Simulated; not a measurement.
# Simulated XPS, UPS and emission spectra of PbBi2Te2S2, part 3 of 3

What would valence photoemission of PbBi2Te2S2 look like, and what sets its shape? Spin–orbit coupling is left out of the bands throughout.

unnamed code; DFT, PBE, plane-wave PAW, default files, scalar-relativistic (the session's first sound run).

So far, gap on the k-mesh (eV): step 2 (self-consistent run, DOS and bands, PBE) 0.318; step 3 (with LDA) 0.216; step 4 (with PBEsol) 0.242.

**5. Another set of PAW files**

This step: DFT, PBE, plane-wave PAW, JTH files, scalar-relativistic (unnamed code).

Other PAW files test how much hangs on the potentials.

File input.yaml:

```yaml
crystal:
  lattice:
    - [2.136105, 1.2332807968, 26.9100333333]
    - [-2.136105, 1.2332807968, 26.9100333333]
    - [0.0, -2.4665615935, 26.9100333333]
  atoms:
    - { symbol: Bi, position: [0.85483, 0.85483, 0.85483] }
    - { symbol: Bi, position: [0.14517, 0.14517, 0.14517] }
    - { symbol: Bi, position: [0.06385, 0.06385, 0.06385] }
    - { symbol: Bi, position: [0.93615, 0.93615, 0.93615] }
    - { symbol: Pb, position: [0.35449, 0.35449, 0.35449] }
    - { symbol: Pb, position: [0.64551, 0.64551, 0.64551] }
    - { symbol: Te, position: [0.21025, 0.21025, 0.21025] }
    - { symbol: Te, position: [0.78975, 0.78975, 0.78975] }
    - { symbol: Te, position: [0.41926, 0.41926, 0.41926] }
    - { symbol: Te, position: [0.58074, 0.58074, 0.58074] }
    - { symbol: S, position: [0.5, 0.5, 0.5] }
    - { symbol: S, position: [0.0, 0.0, 0.0] }
    - { symbol: S, position: [0.7088, 0.7088, 0.7088] }
    - { symbol: S, position: [0.2912, 0.2912, 0.2912] }
kpoints:
  mp_grid: { grid: [6, 6, 6] }
  band_path:
    path:
      - [[0.0, 0.0, 0.0], [0.5, 0.5, 0.5], [0.831933, 0.168067, 0.5]]
      - [[0.5, -0.168067, 0.168067], [0.5, 0.0, 0.0], [0.0, 0.0, 0.0], [0.334033, -0.334033, 0.0]]
      - [[0.665967, 0.0, 0.334033], [0.5, 0.0, 0.5], [0.0, 0.0, 0.0]]
    npoints: 8
scf:
  occupations: { method: fermi_dirac, width: 0.02 }
  n_extra_bands: 32
hamiltonian:
  xc: pbe
  pseudopotentials: { kind: paw, source: jth }
output:
  forces: true
  stress: true
  dos:
    projected: true
    de: 0.05
    e_range: [-28, 12]
    nscf_kmesh: { grid: [10, 10, 10] }
  fatbands: true
```

Run with:

```bash
$ dft run input.yaml --threads 4 --pin off --max-ram 8192MiB --backend cpu --events-out ev --progress --plain --runs-dir out
```

Numbers of over 12 decimals in the logs are rounded to 6 here.

What it wrote:

```text
Warning: <dir> the checks of this Bi dataset prove no rule for summing its radial tables, as where they were carried onto another mesh than they were made on, and Gregory's rule is taken, under which a leading mesh point left out moves its sums only by what lay on the interval it spanned. That does not make them correct, and they differ from Quantum ESPRESSO's on this file; a re-export a fraction of a mesh step off can move them. hamiltonian.pseudopotentials.radial_quadrature: simpson_from_first_knot sums it by `pw.x`'s rule; on a PAW file no value gives `pw.x`'s numbers. What more to know: hamiltonian.pseudopotentials.radial_quadrature, in the input reference
Warning: <dir> the checks of this Pb dataset prove no rule for summing its radial tables, as where they were carried onto another mesh than they were made on, and Gregory's rule is taken, under which a leading mesh point left out moves its sums only by what lay on the interval it spanned. That does not make them correct, and they differ from Quantum ESPRESSO's on this file; a re-export a fraction of a mesh step off can move them. hamiltonian.pseudopotentials.radial_quadrature: simpson_from_first_knot sums it by `pw.x`'s rule; on a PAW file no value gives `pw.x`'s numbers. What more to know: hamiltonian.pseudopotentials.radial_quadrature, in the input reference
Warning: <dir> the checks of this Te dataset prove no rule for summing its radial tables, as where they were carried onto another mesh than they were made on, and Gregory's rule is taken, under which a leading mesh point left out moves its sums only by what lay on the interval it spanned. That does not make them correct, and they differ from Quantum ESPRESSO's on this file; a re-export a fraction of a mesh step off can move them. hamiltonian.pseudopotentials.radial_quadrature: simpson_from_first_knot sums it by `pw.x`'s rule; on a PAW file no value gives `pw.x`'s numbers. What more to know: hamiltonian.pseudopotentials.radial_quadrature, in the input reference
Warning: <dir> the checks of this S dataset prove no rule for summing its radial tables, as where they were carried onto another mesh than they were made on, and Gregory's rule is taken, under which a leading mesh point left out moves its sums only by what lay on the interval it spanned. That does not make them correct, and they differ from Quantum ESPRESSO's on this file; a re-export a fraction of a mesh step off can move them. hamiltonian.pseudopotentials.radial_quadrature: simpson_from_first_knot sums it by `pw.x`'s rule; on a PAW file no value gives `pw.x`'s numbers. What more to know: hamiltonian.pseudopotentials.radial_quadrature, in the input reference
[...]
parameter beta = 0.066725
  exchange = pbe_x(kappa = kappa, mu = beta*pi^2/3)
  correlation = pbe_c(beta = beta)
Crystal: 14 atoms, lattice volume = 425.354 Å³
Basis set: ecut = 1800 eV, 73819 PW (Γ), FFT grids on a1−a3, a2−a3, a3, exchange–correlation on 120×120×750 points (8 copies of the dense FFT grid, shifted against one another)
Bands: 100, of which v1, the nominal top of the filled ones, is band 68 counted from 1 (67 counted from 0)
Symmetry: 12 space group operations
Space group: R-3m (ITA 166), of the structure as read, at distance tolerance 7.5e-5 Å
k-points: 32 of 216
Non-local potential: Bi, projectors of the file, l = 0: 2, l = 1: 2, l = 2: 2
Non-local potential: Pb, projectors of the file, l = 0: 2, l = 1: 2, l = 2: 2
Non-local potential: Te, projectors of the file, l = 0: 2, l = 1: 2
Non-local potential: S, projectors of the file, l = 0: 2, l = 1: 2
PAW form: soft (Blöchl's): semilocal exchange-correlation on the pseudo side does not see the compensation charge
PAW one-centre angular grid: Bi, 590 points (default); XC on 64 Gauss nodes
PAW one-centre angular grid: Pb, 590 points (default); XC on 64 Gauss nodes
PAW one-centre angular grid: Te, 110 points (default); XC on 64 Gauss nodes
PAW one-centre angular grid: S, 110 points (default); XC on 64 Gauss nodes
Initial density: superposition of atomic densities (chi_scale 0.1, normalization cell, long waves of neutral atoms (reshape's long-wave potential 6.40 eV rms, cloud 2.94 Å wide))
Initial wavefunctions: pseudopotential atomic-orbital guess
Functional: x = pbe(κ = 0.804, μ = 0.219515), c = pbe(β = 0.066725)
SCF iter   1: F=—  HF=-96363.920942 eV  |F-HF|=—  |Δ(HF+E_count)|=         —  Δρ=3.03e-2  dr2=1.87e1  ethr=3.10e-3  ⟨swp⟩=8.8  Hψ=18929  notcnv=0  defer=557
preconditioner: auto → Resta (q_TF=auto, 2.256 Å⁻¹)  ε∞=3.2  [insulator: Δε(μ)=0.093 eV  Ē_g=12.026 eV  σ=0.020 eV  W_gap=0.72  n_scr=96 (ndim 8)  ℏωp=17.6 eV  f_vac=0.002  D(μ)=0.39/eV (n_scr^D=2)  ε∞_Penn≈3.2]
SCF iter   2: F=—  HF=-96362.318245 eV  |F-HF|=—  |Δ(HF+E_count)|=    1.60e0  Δρ=1.60e-2  dr2=1.14e0  ethr=3.10e-3  ⟨swp⟩=3.4  Hψ=4294  notcnv=0  defer=774
SCF iter   3: F=—  HF=-96362.200836 eV  |F-HF|=—  |Δ(HF+E_count)|=   1.17e-1  Δρ=8.57e-3  dr2=2.91e-1  ethr=8.38e-4  ⟨swp⟩=2.8  Hψ=4540  notcnv=0  defer=821
SCF iter   4: F=—  HF=-96362.175968 eV  |F-HF|=—  |Δ(HF+E_count)|=   2.49e-2  Δρ=1.35e-3  dr2=5.63e-2  ethr=2.14e-4  ⟨swp⟩=3.7  Hψ=4073  notcnv=0  defer=822
SCF iter   5: F=—  HF=-96362.172695 eV  |F-HF|=—  |Δ(HF+E_count)|=   3.27e-3  Δρ=6.75e-4  dr2=2.18e-3  ethr=4.14e-5  ⟨swp⟩=3.3  Hψ=4815  notcnv=0  defer=805
SCF iter   6: F=—  HF=-96362.173643 eV  |F-HF|=—  |Δ(HF+E_count)|=   9.47e-4  Δρ=1.73e-4  dr2=3.20e-4  ethr=1.60e-6  ⟨swp⟩=3.2  Hψ=4544  notcnv=0  defer=805
SCF iter   7: F=—  HF=-96362.173727 eV  |F-HF|=—  |Δ(HF+E_count)|=   8.43e-5  Δρ=5.26e-5  dr2=2.75e-5  ethr=2.35e-7  ⟨swp⟩=2.4  Hψ=3938  notcnv=0  defer=805
SCF iter   8: F=—  HF=-96362.173755 eV  |F-HF|=—  |Δ(HF+E_count)|=   2.86e-5  Δρ=1.77e-5  dr2=6.88e-6  ethr=2.02e-8  ⟨swp⟩=3.1  Hψ=5071  notcnv=0  defer=805
SCF iter   9: F=—  HF=-96362.173758 eV  |F-HF|=—  |Δ(HF+E_count)|=   2.22e-6  Δρ=5.57e-6  dr2=2.40e-7  ethr=5.06e-9  ⟨swp⟩=2.5  Hψ=4396  notcnv=0  defer=805
SCF iter  10: F=-96362.173758 eV  HF=-96362.173758 eV  |F-HF|=3.48e-9  |Δ(HF+E_count)|=   3.49e-7  Δρ=1.32e-6  dr2=1.82e-8  ethr=7.35e-11  ⟨swp⟩=27.8  Hψ=34737  notcnv=0
SCF 1 converged in 10 iterations: F = -96362.173758 eV  dr2 = 1.82e-8
[...]
NSCF: frozen V_eff on 59 k-points
NSCF: frozen V_eff on 116 k-points
```

The job ended after 17 min (4 threads of Arm Neoverse V2, shared host; peak memory 7.2 GiB).

The run was cut off at the time limit after its SCF cycle had converged; no result of it is taken.

**6. Other settings**

This step: DFT, PBE, plane-wave PAW, default files, scalar-relativistic; changed: accuracy = "medium", scf.mixing.algorithm = "anderson", scf.mixing.beta = 0.1, hamiltonian.pseudopotentials = {"kind": "paw", "source": "dft"} (unnamed code).

Some settings are changed to see whether the read-outs move.

Changes to input.yaml since step 5:

```diff
@@ -22,8 +22,2 @@
   mp_grid: { grid: [6, 6, 6] }
-  band_path:
-    path:
-      - [[0.0, 0.0, 0.0], [0.5, 0.5, 0.5], [0.831933, 0.168067, 0.5]]
-      - [[0.5, -0.168067, 0.168067], [0.5, 0.0, 0.0], [0.0, 0.0, 0.0], [0.334033, -0.334033, 0.0]]
-      - [[0.665967, 0.0, 0.334033], [0.5, 0.0, 0.5], [0.0, 0.0, 0.0]]
-    npoints: 8
 scf:
@@ -31,5 +25,6 @@
   n_extra_bands: 32
+  mixing: { algorithm: anderson, beta: 0.1 }
 hamiltonian:
   xc: pbe
-  pseudopotentials: { kind: paw, source: jth }
+  pseudopotentials: { kind: paw, source: dft }
 output:
@@ -42,2 +37,2 @@
     nscf_kmesh: { grid: [10, 10, 10] }
-  fatbands: true
+accuracy: medium
```

What it wrote:

```text
[...]
Crystal: 14 atoms, lattice volume = 425.354 Å³
Basis set: ecut = 640 eV, 15657 PW (Γ), FFT grids on a1−a3, a2−a3, a3, exchange–correlation on 80×80×500 points (8 copies of the dense FFT grid, shifted against one another)
Bands: 144, of which v1, the nominal top of the filled ones, is band 112 counted from 1 (111 counted from 0)
Symmetry: 12 space group operations
[...]
k-points: 32 of 216
[...]
SCF iter   1: F=—  HF=-126424.569522 eV  |F-HF|=—  |Δ(HF+E_count)|=         —  Δρ=2.63e-2  dr2=9.50e0  ethr=3.10e-3  ⟨swp⟩=7.6  Hψ=19694  notcnv=0  defer=242
[...]
SCF iter  19: F=-126422.741773 eV  HF=-126422.741773 eV  |F-HF|=2.74e-8  |Δ(HF+E_count)|=   1.05e-8  Δρ=4.92e-6  dr2=8.80e-8  ethr=4.46e-11  ⟨swp⟩=17.3  Hψ=30514  notcnv=0
SCF 1 converged in 19 iterations: F = -126422.741773 eV  dr2 = 8.80e-8
[...]
SCF converged after 19 iterations
Stability not checked: this state was not tested for a lower state beside it, because the mixer in use, unlike msr1, does not test its closes by its own steps (another_mixer; see scf.mixing.algorithm and scf.lower_state_search)
Free energy (F): -126422.741773 eV
[...]
Internal energy: -126422.741771 eV  (E = F + TS)
E sigma→0 (E₀):  -126422.741772 eV
Entropy (-TS):   -0.000001 eV (-0.000 meV/atom)
Fermi energy:    9.549601 eV
[...]
--- Forces (eV/Å), atoms counted from 1 ---
  atom   1  Bi     0.00000000    -0.00000000    -0.06156388
  atom   2  Bi     0.00000000     0.00000000     0.06156388
  atom   3  Bi     0.00000000    -0.00000000    -0.03441632
  atom   4  Bi     0.00000000     0.00000000     0.03441632
  atom   5  Pb     0.00000000     0.00000000     0.01700090
  atom   6  Pb     0.00000000    -0.00000000    -0.01700090
  atom   7  Te     0.00000000     0.00000000     0.05450584
  atom   8  Te     0.00000000    -0.00000000    -0.05450584
  atom   9  Te     0.00000000     0.00000000     0.01936599
  atom  10  Te     0.00000000    -0.00000000    -0.01936599
  atom  11  S      0.00000000    -0.00000000    -0.00000000
  atom  12  S      0.00000000     0.00000000    -0.00000000
  atom  13  S      0.00000000    -0.00000000    -0.01054575
  atom  14  S      0.00000000     0.00000000     0.01054575
  max |Σ_I F_I| component: 1.73e-17 eV/Å
--- Stress (GPa, compression-positive) ---
        0.881828       0.000000       0.000000
        0.000000       0.881828       0.000000
        0.000000       0.000000       1.111965
  P = ⅓ Tr σ = 0.9585 GPa (9.585 kbar)
--- Band table (eV; the first three rows and the last of 32) ---
  k-point 0: bands = [... 108 lower, 8.6066, 8.6591, 8.8998, 9.3891, 9.7094, 10.2112, 10.4971, 10.6468, ... 28 higher]
  k-point 1: bands = [... 108 lower, 8.5132, 8.6117, 8.8274, 9.0344, 10.4189, 10.6198, 10.8671, 11.0267, ... 28 higher]
  k-point 2: bands = [... 108 lower, 8.2760, 8.3423, 8.5193, 9.0278, 10.2744, 10.8185, 11.1807, 11.2775, ... 28 higher]
  k-point 31: bands = [... 108 lower, 8.6032, 8.6032, 9.0723, 9.1990, 9.9579, 9.9835, 10.5642, 10.6594, ... 28 higher]
```

Elapsed: 5.5 min, on 4 threads; peak memory 6.6 GiB.

This step gave:

| Item | Value |
| --- | --- |
| free energy | -126422.7418 eV |
| Fermi energy | 9.550 eV |
| pressure | 0.9585 GPa |
| gap on the k-mesh | 0.3203 eV |
| share of occupied states in no projected shell | 0.0032 of the occupied states in the window |

Simulated valence spectra by photon energy, shown to 13 eV, since a deeper line would dwarf them at some energies; the 100 % can be that line's tail at the edge; this run's widths, added to any smearing of the DOS itself: Gaussian 0.6 eV, Lorentzian 0.05 eV. The intensity by binding energy, zero at the valence-band maximum; values in % of the maximum within 13 eV:

```
binding energy (eV)  21.2 eV  40.8 eV  1486.7 eV  5950 eV  8047.8 eV
                 -1    0.407    0.479      0.421    0.306      0.274
                  0     6.46     5.78       6.22     4.66       4.24
                  1     96.9     83.8       86.4     60.3       53.7
                  2     89.3     84.2       72.5     51.7       46.4
                  3     96.9     97.6       72.7     55.6       50.9
                  4     58.8     63.0       42.3     35.0       32.5
                  5     17.8     19.9       12.5     11.0       10.3
                  6    0.468    0.797      0.715    0.624      0.592
                  7     1.56     3.06       6.88     7.03       7.17
                  8     8.79     7.96       30.3     36.1       37.9
                  9     6.18     11.1       37.1     42.2       43.3
                 10     8.59     17.4       58.1     66.5       68.0
                 11        -     30.0       70.9     74.6       75.4
                 12        -     78.3       94.7     67.9       62.9
```

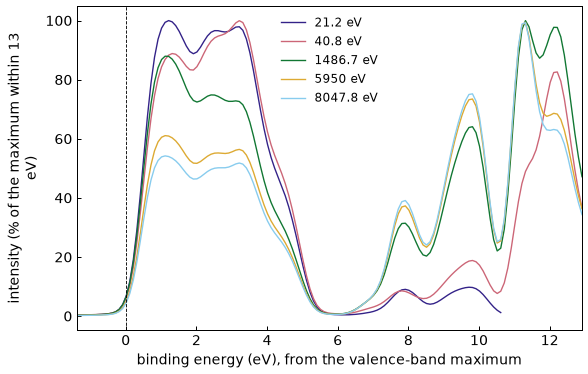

Intensity, plotted against binding energy.

Spectra as before, but with a recipe of its own (widths, and in some runs the light), which changes peak heights and what is resolved: Gaussian 0.6 eV, Lorentzian 0.05 eV plus 0 times the binding energy, linear light, analyser at 0°, Fermi edge at 300 K; some photon energies differ too.

The two runs compared:

```csv
quantity,this run,base run,difference
gap on the k-mesh (eV),0.32029,0.31816,0.00212
```

The gap on the k-mesh moves by 0.00 eV at most against the base run, so this change doesn't matter for them.

**7. Summary of results**

- least gap on the mesh and the path: 0.32 eV
- strongest listed peak within 13 eV of the zero, at 1486.7 eV: 1.0 eV binding, mostly Te 5p
- strongest listed peak within 13 eV of the zero, at 21.2 eV: 1.0 eV binding, mostly Te 5p
- PBE (2.8 min on 4 threads): gap 0.32 eV, highest Al Kα peak within 13 eV at 1.0 eV (Te 5p)
- LDA (2.9 min on 4 threads): gap 0.22 eV, highest Al Kα peak within 13 eV at 11.6 eV (S 3s)
- PBEsol (2.9 min on 4 threads): gap 0.24 eV, highest Al Kα peak within 13 eV at 11.2 eV (Te 5s)
- other settings (5.5 min on 4 threads): gap 0.32 eV, highest Al Kα peak within 13 eV at 11.3 eV (Te 5s)

PbBi2Te2S2 is an insulator or semiconductor at the base level (gap 0.32 eV), and its valence spectrum changes with photon energy as the shells' cross sections do. At 21.2 eV the valence spectrum has its highest listed peaks within 10.4 eV at 1.0 eV (Te 5p), 1.4 eV (Te 5p), 2.2 eV (mixed, Te 5p leading), 2.6 eV (mixed, Te 5p leading) and 3.2 eV (mixed, S 3p leading). At 1486.7 eV the valence spectrum has its highest listed peaks within 13 eV at 1.0 eV (Te 5p), 2.2 eV (Te 5p), 2.6 eV (mixed, Te 5p leading), 11.3 eV (mixed, Te 5s leading) and 12.1 eV (S 3s), and the deeper Bi 5d line at 23.0 eV is higher still (without the spin–orbit splitting that a measurement shows). The shell named is the one with most of the intensity, cross sections included, not always the one with most states there. With LDA, the gap on the path moves from 0.32 to 0.22 eV. With PBEsol, the gap on the path moves from 0.32 to 0.24 eV. At 21.2 eV the area is led by Te 5p (38 %), at 5950 eV by Bi 5d (54 %), a shell that the model's window at 21.2 eV leaves out. These are Kohn–Sham levels; self-energy shifts and satellites are missing. Semilocal functionals underbind filled localised shells, so the Bi 5d and Pb 5d peak should lie deeper in a measurement, and spin–orbit coupling splits d and f lines of heavy atoms. Each run has its own recipe for the spectra (widths, photon energies, in some runs the light), so peak heights and places can differ between runs for that reason too. Semilocal Kohn–Sham gaps are too small as a rule. Spin–orbit coupling is left out, which matters for the heavy atoms here.

[Logs are printed without paths, hosts, clocks, repeated set-up lines and the standing remarks that a program may print on its own settings, such as how far it seeks lower states.]

[Hosts, paths, dates, database ids (printed as entryN), source tags and the programs' standing remarks are cut or masked in the printed files.]

[Maps of the electrostatic potential energy from the unnamed code leave out the sawtooth potential of an applied field or a dipole correction, so their vacuum need not be flat; work functions include it.]

[Peak lists hold at most the 14 tallest peaks of each spectrum; further lines can be left out.]
